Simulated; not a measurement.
# Relaxation around Mo on the Al site in AlN

Mo on the Al site in AlN, a crystal with space group P6₃mc: charge state +1, in a supercell of 72 atoms whose total spin moment was set to 2 μB. The atoms were relaxed with r²SCAN.

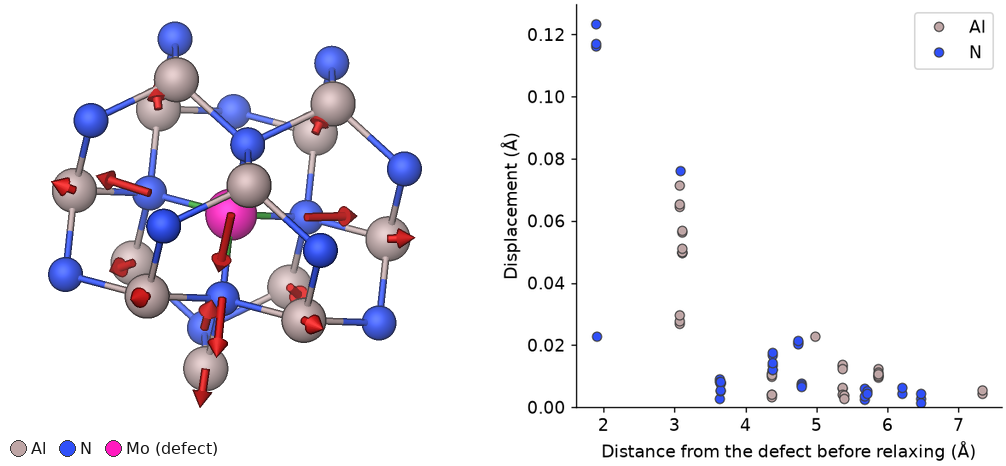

Left: the surroundings of the defect before relaxing, with arrows 11 times as long as the displacements. Right: how far each other atom moves.

The nearest neighbours of the Mo atom are four N. Their distance from it grows from 1.89 to 1.99 Å on average. They don't all do so alike: afterwards they lie between 1.96 and 2.06 Å away. Mo itself leaves the site's centre by 0.13 Å. The largest displacement of another atom is 0.12 Å; beyond 4.7 Å, half the shortest distance between a defect and its periodic image, no atom moves by more than 0.03 Å.

Cost of the run (relaxation of atoms, r2SCAN, spin-polarised, Al35MoN36, 72 atoms, charge +1, k-mesh 1×1×1, cutoff 500 eV): 3.5 min of wall time on 4 threads of Arm Neoverse V1, shared host.
